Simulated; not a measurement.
## Geometry relaxation of YRh₂Si₂ (part 1 of 2)

YRh₂Si₂ (I4/mmm, 5 atoms in the cell), computed with DFT r2SCAN, scalar-relativistic, plane waves, PAW, no spin polarisation.

The structure derives from an entry of the Crystallography Open Database. It belongs to a series of runs on one base structure; here: volume × 0.97, shape and atoms relaxed.

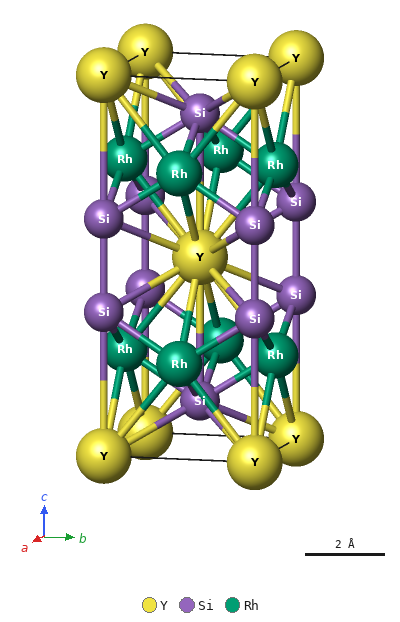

Fig. 1: The starting structure (ball-and-stick view of the cell 2 times as large as that of the calculation, set on its symmetry axes, seen slightly off an axis).

## Results in brief

```csv
quantity,value
outcome,converged
space group (tolerance 0.01 Å),I4/mmm (139)
electrons treated,53
free energy,−17974.3617 eV
Fermi energy,15.727 eV
gap on the k-point mesh,none (metallic)
pressure,5.33 GPa
final volume,78.82 Å³
largest force (length of the vector) at the end,under 0.001 eV/Å
final cell,"a = 5.677 Å, b = 5.677 Å, c = 5.677 Å, α = 138.73°, β = 138.73°, γ = 59.79°"
hardware,"1 thread of Intel Xeon @ 2.50GHz (Skylake/Cascade Lake), 12 GiB of memory available, shared host"
wall time,3.1 min
peak memory,0.88 GiB
```

The cell is under a pressure of 5.3 GPa at this level, so it is not at its equilibrium volume.

## Input file
```yaml
crystal:
  lattice:
    - [-1.9997988002, 1.9997988002, 4.9269414288]
    - [1.9997988002, -1.9997988002, 4.9269414288]
    - [1.9997988002, 1.9997988002, -4.9269414288]
  atoms:
    - { symbol: "Y", position: [0.0, 0.0, 0.0] }
    - { symbol: Si, position: [0.3774025119, 0.3774025119, 0.0] }
    - { symbol: Si, position: [0.6225974881, 0.6225974881, 0.0] }
    - { symbol: Rh, position: [0.75, 0.25, 0.5] }
    - { symbol: Rh, position: [0.25, 0.75, 0.5] }
basis:
  ecutwfc: 500
kpoints:
  mp_grid: { grid: [12, 12, 12] }
hamiltonian:
  xc: r2scan
scf:
  occupations: { method: gaussian, width: 0.1 }
output:
  forces: true
  stress: true
  eigenvalues: true
relax:
  adjacent_minimum: "off"
  f_tol: 0.01
  max_steps: 30
  cell: { stress_tol: 0.1, fix: [volume] }
```

Launch command:
```bash
dft run input.yaml --threads 1 --pin off --max-ram 2560MiB --backend cpu --events-out ev --progress --plain --runs-dir out
```

## Log
```
basis.fft_grid_basis auto: the FFT boxes are laid along the combinations [[1, 0, 1], [0, 1, 1], [0, 0, 1]] of the cell's own vectors, 4.000, 4.000 and 5.681 Å long. The dense box has 30×30×45 points. Along the cell's own vectors, as sized, it would have 45×45×45, 2.25 times as many. Of the 16 symmetry operations that the crystal satisfies within crystal.symmetry.tolerance (time reversal apart; of a slab, those that keep its plane) the dense box along the cell's own vectors carries 16, and the one as laid loses 12 of those. basis.fft_grid_basis: typed keeps the cell's own vectors: state it where this run's energies or levels are differenced outside the engine with another run's, or held beside a run that keeps those vectors.
Engine: dft, x86_64-unknown-linux-gnu
Pseudopotentials: kind: paw
Pseudopotential: Y, paw, valence charge 11, recommended cutoff 500 eV (meta_gga), Y.paw
Pseudopotential: Si, paw, valence charge 4, recommended cutoff 500 eV (meta_gga), Si.paw
Pseudopotential: Rh, paw, valence charge 17, recommended cutoff 500 eV (meta_gga), Rh.paw
Functional definition: r2SCAN
  parameter k0 = 0.174
  parameter k1 = 0.065
  parameter a1 = 4.9479
  exchange = r2scan_x(k0 = k0, k1 = k1, a1 = a1)
  correlation = r2scan_c
Crystal: 5 atoms, lattice volume = 78.815 Å³
Basis set: ecut = 500 eV, 2065 PW (Γ), FFT grids on a1+a3, a2+a3, a3, exchange–correlation on 120×120×180 points (64 copies of the dense FFT grid, shifted against one another)
Bands: 32, of which v1, the nominal top of the filled ones, is band 27 counted from 1 (26 counted from 0)
Symmetry: 16 space group operations
Space group: I4/mmm (ITA 139), of the structure as read, at distance tolerance 4.3e-5 Å
k-points: 163 of 1728
Non-local potential: Y, projectors of the file, l = 0: 3, l = 1: 2, l = 2: 2, l = 3: 1
Non-local potential: Si, projectors of the file, l = 0: 2, l = 1: 2, l = 2: 2
Non-local potential: Rh, projectors of the file, l = 0: 3, l = 1: 2, l = 2: 2, l = 3: 1
PAW form: soft (Blöchl's): semilocal exchange-correlation on the pseudo side does not see the compensation charge
PAW frozen core: Y, regenerated for the run's functional (the file was generated under x = pbe(κ = 0.804, μ = 0.2195149727645171), c = pbe(β = 0.06672455060314922))
PAW frozen core: Si, regenerated for the run's functional (the file was generated under x = pbe(κ = 0.804, μ = 0.2195149727645171), c = pbe(β = 0.06672455060314922))
PAW frozen core: Rh, regenerated for the run's functional (the file was generated under x = pbe(κ = 0.804, μ = 0.2195149727645171), c = pbe(β = 0.06672455060314922))
PAW one-centre angular grid: Y, 590 points (default); XC on 160 Gauss nodes
PAW one-centre angular grid: Si, 302 points (default); XC on 160 Gauss nodes
PAW one-centre angular grid: Rh, 590 points (default); XC on 160 Gauss nodes
Initial density: superposition of atomic densities (neutral atoms: chi_scale 0, normalization atom), corrected by the library's trained network
Initial wavefunctions: pseudopotential atomic-orbital guess
Functional: x = r2scan, c = r2scan; τ floored in thin density (d = 2e-4 eV/Å³)
SCF iter   1: F=—  HF=-17974.305574 eV  |F-HF|=—  |Δ(HF+E_count)|=         —  Δρ=9.51e-3  dr2=1.09e-1  dr2_τ=6.68e-2  ethr=1.77e-3  ⟨swp⟩=5.5  Hψ=21055  notcnv=0
preconditioner: auto → Kerker (q_TF=auto, 2.554 Å⁻¹)  [metal: Δε(μ)=0.006 eV  Ē_g=10.293 eV  σ=0.100 eV  W_gap=0.03  n_scr=24 (ndim 8)  ℏωp=24.7 eV  f_vac=0.000  D(μ)=2.09/eV (n_scr^D=10)]
SCF iter   2: F=—  HF=-17974.361891 eV  |F-HF|=—  |Δ(HF+E_count)|=   5.63e-2  Δρ=5.69e-3  dr2=2.43e-2  dr2_τ=2.53e-3  ethr=2.06e-4  ⟨swp⟩=2.5  Hψ=9719  notcnv=0  defer=147
SCF iter   3: F=—  HF=-17974.359585 eV  |F-HF|=—  |Δ(HF+E_count)|=   2.31e-3  Δρ=2.00e-3  dr2=6.02e-3  dr2_τ=2.31e-4  ethr=4.58e-5  ⟨swp⟩=2.5  Hψ=8586  notcnv=0  defer=147
SCF iter   4: F=—  HF=-17974.358939 eV  |F-HF|=—  |Δ(HF+E_count)|=   6.46e-4  Δρ=6.39e-4  dr2=2.48e-4  dr2_τ=2.20e-5  ethr=1.14e-5  ⟨swp⟩=2.1  Hψ=7700  notcnv=0  defer=147
SCF iter   5: F=—  HF=-17974.359023 eV  |F-HF|=—  |Δ(HF+E_count)|=   8.41e-5  Δρ=1.70e-4  dr2=3.33e-5  dr2_τ=1.26e-6  ethr=4.68e-7  ⟨swp⟩=2.0  Hψ=7779  notcnv=0  defer=147
SCF iter   6: F=—  HF=-17974.359034 eV  |F-HF|=—  |Δ(HF+E_count)|=   1.11e-5  Δρ=4.61e-5  dr2=3.04e-6  dr2_τ=1.58e-7  ethr=6.29e-8  ⟨swp⟩=2.0  Hψ=8047  notcnv=0  defer=147
SCF iter   7: F=—  HF=-17974.359034 eV  |F-HF|=—  |Δ(HF+E_count)|=   1.55e-7  Δρ=1.14e-5  dr2=1.77e-7  dr2_τ=2.19e-9  ethr=5.73e-9  ⟨swp⟩=2.1  Hψ=6933  notcnv=0  defer=147
SCF iter   8: F=-17974.359034 eV  HF=-17974.359034 eV  |F-HF|=5.53e-9  |Δ(HF+E_count)|=   7.27e-8  Δρ=3.06e-6  dr2=1.46e-8  dr2_τ=3.03e-10  ethr=1.89e-10  ⟨swp⟩=8.6  Hψ=21563  notcnv=0
SCF 1 converged in 8 iterations: F = -17974.359034 eV  dr2 = 1.46e-8
  greatest PAW one-centre occupation: 1.000 electrons in one spin orbital (limit 2), on the Rh atom at site 4 (counted from 0), in its partial waves of l = 1
relax step   1: F+E_penalty+E_count = -17974.35903437 eV  Δ(F+E_penalty+E_count) = +0.000e0 eV  max|allowed force component| = 2.440e-1 eV/Å  Δτ_max = 0.0000 Å  P = +5.677 GPa  Ω = 78.815 Å³  fix = [volume]  reactions: volume +5.677 GPa  (8 SCF iters, dr2 threshold 1.00e-7 eV, accepted)
Basis set: ecut = 500 eV, 2049 PW (Γ), FFT grids on a1+a3, a2+a3, a3, exchange–correlation on 120×120×180 points (64 copies of the dense FFT grid, shifted against one another)
Initial density: handed on by an earlier stage of this run
Initial wavefunctions: those handed on with the density
iter 1 solved again at ethr=5.67e-7 eV; its pass at ethr=3.10e-3 eV (dr2=3.00e-4 eV) is discarded
SCF iter   1: F=—  HF=-17974.361294 eV  |F-HF|=—  |Δ(HF+E_count)|=         —  Δρ=5.27e-4  dr2=3.06e-4  dr2_τ=1.04e-4  ethr=5.67e-7  ⟨swp⟩=2.0  Hψ=23712  notcnv=0
preconditioner: auto → Kerker (q_TF=auto, 2.554 Å⁻¹)  [metal: Δε(μ)=0.004 eV  Ē_g=10.236 eV  σ=0.100 eV  W_gap=0.02  n_scr=24 (ndim 8)  ℏωp=24.7 eV  f_vac=0.000  D(μ)=2.01/eV (n_scr^D=10)]
SCF iter   2: F=—  HF=-17974.361329 eV  |F-HF|=—  |Δ(HF+E_count)|=   3.52e-5  Δρ=2.96e-4  dr2=8.81e-5  dr2_τ=2.24e-6  ethr=5.67e-7  ⟨swp⟩=2.2  Hψ=6470  notcnv=0
SCF iter   3: F=—  HF=-17974.361313 eV  |F-HF|=—  |Δ(HF+E_count)|=   1.59e-5  Δρ=9.71e-5  dr2=1.79e-5  dr2_τ=1.38e-6  ethr=1.66e-7  ⟨swp⟩=2.0  Hψ=7486  notcnv=0
SCF iter   4: F=—  HF=-17974.361311 eV  |F-HF|=—  |Δ(HF+E_count)|=   1.99e-6  Δρ=3.57e-5  dr2=7.99e-7  dr2_τ=2.09e-8  ethr=3.38e-8  ⟨swp⟩=2.0  Hψ=6876  notcnv=0
SCF iter   5: F=-17974.361311 eV  HF=-17974.361311 eV  |F-HF|=4.95e-8  |Δ(HF+E_count)|=   1.19e-7  Δρ=1.07e-5  dr2=1.35e-7  dr2_τ=6.99e-9  ethr=9.43e-10  ⟨swp⟩=5.1  Hψ=20403  notcnv=0
SCF 2 converged in 5 iterations: F = -17974.361311 eV  dr2 = 1.35e-7
relax step   2: F+E_penalty+E_count = -17974.36131135 eV  Δ(F+E_penalty+E_count) = -2.277e-3 eV  max|allowed force component| = 6.540e-2 eV/Å  Δτ_max = 0.0079 Å  P = +5.433 GPa  Ω = 78.815 Å³  energy of the carried Pulay correction = +3.753e-16 eV  fix = [volume]  reactions: volume +5.433 GPa  (5 SCF iters, dr2 threshold 5.00e-7 eV, accepted)
iter 1 solved again at ethr=3.02e-7 eV; its pass at ethr=3.10e-3 eV (dr2=1.60e-4 eV) is discarded
SCF iter   1: F=—  HF=-17974.360923 eV  |F-HF|=—  |Δ(HF+E_count)|=         —  Δρ=3.50e-4  dr2=1.54e-4  dr2_τ=9.14e-4  ethr=3.02e-7  ⟨swp⟩=3.0  Hψ=26384  notcnv=0
preconditioner: auto → Kerker (q_TF=auto, 2.554 Å⁻¹)  [metal: Δε(μ)=0.006 eV  Ē_g=10.232 eV  σ=0.100 eV  W_gap=0.03  n_scr=22 (ndim 8)  ℏωp=24.7 eV  f_vac=0.000  D(μ)=2.01/eV (n_scr^D=10)]
SCF iter   2: F=—  HF=-17974.361665 eV  |F-HF|=—  |Δ(HF+E_count)|=   7.42e-4  Δρ=2.38e-4  dr2=6.27e-5  dr2_τ=9.15e-7  ethr=2.90e-7  ⟨swp⟩=2.0  Hψ=9535  notcnv=0
SCF iter   3: F=—  HF=-17974.361649 eV  |F-HF|=—  |Δ(HF+E_count)|=   1.64e-5  Δρ=6.65e-5  dr2=6.27e-6  dr2_τ=7.95e-7  ethr=1.18e-7  ⟨swp⟩=2.0  Hψ=7514  notcnv=0
SCF iter   4: F=—  HF=-17974.361648 eV  |F-HF|=—  |Δ(HF+E_count)|=   8.13e-7  Δρ=3.52e-5  dr2=4.47e-7  dr2_τ=5.34e-8  ethr=1.18e-8  ⟨swp⟩=2.0  Hψ=7351  notcnv=0
SCF iter   5: F=-17974.361648 eV  HF=-17974.361648 eV  |F-HF|=6.48e-9  |Δ(HF+E_count)|=   8.93e-8  Δρ=1.78e-5  dr2=1.66e-7  dr2_τ=1.16e-8  ethr=6.76e-10  ⟨swp⟩=4.9  Hψ=19073  notcnv=0
SCF 3 converged in 5 iterations: F = -17974.361648 eV  dr2 = 1.66e-7
relax step   3: F+E_penalty+E_count = -17974.36164824 eV  Δ(F+E_penalty+E_count) = -3.369e-4 eV  max|allowed force component| = 9.798e-3 eV/Å  Δτ_max = 0.0029 Å  P = +5.307 GPa  Ω = 78.815 Å³  energy of the carried Pulay correction = -6.782e-18 eV  fix = [volume]  reactions: volume +5.307 GPa  (5 SCF iters, dr2 threshold 3.58e-7 eV, accepted)
iter 1 solved again at ethr=1.59e-8 eV; its pass at ethr=3.10e-3 eV (dr2=8.41e-6 eV) is discarded
SCF iter   1: F=—  HF=-17974.361627 eV  |F-HF|=—  |Δ(HF+E_count)|=         —  Δρ=1.19e-4  dr2=9.16e-6  dr2_τ=1.25e-4  ethr=1.59e-8  ⟨swp⟩=3.0  Hψ=26890  notcnv=0
preconditioner: auto → Kerker (q_TF=auto, 2.554 Å⁻¹)  [metal: Δε(μ)=0.005 eV  Ē_g=10.234 eV  σ=0.100 eV  W_gap=0.03  n_scr=24 (ndim 8)  ℏωp=24.7 eV  f_vac=0.000  D(μ)=2.01/eV (n_scr^D=10)]
SCF iter   2: F=—  HF=-17974.361731 eV  |F-HF|=—  |Δ(HF+E_count)|=   1.03e-4  Δρ=8.21e-5  dr2=4.15e-6  dr2_τ=1.04e-7  ethr=1.59e-8  ⟨swp⟩=2.0  Hψ=9547  notcnv=0
SCF iter   3: F=—  HF=-17974.361730 eV  |F-HF|=—  |Δ(HF+E_count)|=   8.14e-7  Δρ=1.55e-5  dr2=2.02e-7  dr2_τ=3.47e-8  ethr=7.82e-9  ⟨swp⟩=2.0  Hψ=7489  notcnv=0
SCF iter   4: F=-17974.361730 eV  HF=-17974.361730 eV  |F-HF|=1.64e-9  |Δ(HF+E_count)|=   2.54e-8  Δρ=8.15e-6  dr2=2.18e-8  dr2_τ=1.98e-9  ethr=2.08e-10  ⟨swp⟩=4.4  Hψ=17753  notcnv=0
SCF 4 converged in 4 iterations: F = -17974.361730 eV  dr2 = 2.18e-8
relax step   4: F+E_penalty+E_count = -17974.36172974 eV  Δ(F+E_penalty+E_count) = -8.150e-5 eV  max|allowed force component| = 9.033e-5 eV/Å  Δτ_max = 0.0003 Å  P = +5.329 GPa  Ω = 78.815 Å³  energy of the carried Pulay correction = +1.302e-15 eV  fix = [volume]  reactions: volume +5.329 GPa  (4 SCF iters, dr2 threshold 1.10e-7 eV, accepted)
Initial wavefunctions: pseudopotential atomic-orbital guess (no wavefunctions were taken with the density)
iter 1 solved again at ethr=2.26e-7 eV; its pass at ethr=3.10e-3 eV (dr2=1.20e-4 eV) is discarded
SCF iter   1: F=—  HF=-17974.361732 eV  |F-HF|=—  |Δ(HF+E_count)|=         —  Δρ=7.49e-6  dr2=2.05e-8  dr2_τ=6.68e-9  ethr=2.26e-7  ⟨swp⟩=3.1  Hψ=34234  notcnv=0
eigensolver tolerance schedule: the retry pair's looser diagonalisation over-reported the residual by 5851.97 of it (diagonalisation noise at 0.75 of the residual, at the tolerance the schedule requests for it); recorded, not acted on — ethr = c·dr2/N_el stays at c = 1.0e-1
preconditioner: auto → Kerker (q_TF=auto, 2.554 Å⁻¹)  [metal: Δε(μ)=0.006 eV  Ē_g=10.234 eV  σ=0.100 eV  W_gap=0.03  n_scr=24 (ndim 8)  ℏωp=24.7 eV  f_vac=0.000  D(μ)=2.01/eV (n_scr^D=10)]
SCF iter   2: F=—  HF=-17974.361729 eV  |F-HF|=—  |Δ(HF+E_count)|=   2.37e-6  Δρ=4.43e-6  dr2=9.07e-9  dr2_τ=1.23e-9  ethr=3.87e-11  ⟨swp⟩=3.0  Hψ=10540  notcnv=0
SCF iter   3: F=—  HF=-17974.361729 eV  |F-HF|=—  |Δ(HF+E_count)|=   2.40e-9  Δρ=8.90e-7  dr2=6.48e-10  dr2_τ=1.93e-10  ethr=1.71e-11  ⟨swp⟩=2.1  Hψ=7494  notcnv=0
SCF iter   4: F=-17974.361729 eV  HF=-17974.361729 eV  |F-HF|=2.91e-11  |Δ(HF+E_count)|=  1.46e-10  Δρ=3.42e-7  dr2=5.19e-11  dr2_τ=9.61e-12  ethr=1.00e-12  ⟨swp⟩=5.5  Hψ=20507  notcnv=0
SCF 5 converged in 4 iterations: F = -17974.361729 eV  dr2 = 5.19e-11
relax step   5: F+E_penalty+E_count = -17974.36172940 eV  Δ(F+E_penalty+E_count) = +3.357e-7 eV  max|allowed force component| = 7.638e-5 eV/Å  Δτ_max = 0.0000 Å  P = +5.329 GPa  Ω = 78.815 Å³  fix = [volume]  reactions: volume +5.329 GPa  stress off target by 2.84e-3 GPa on what of the cell is left free  SCF on the basis re-selected at this cell (its energy is not comparable with the rows above)  (4 SCF iters)
```
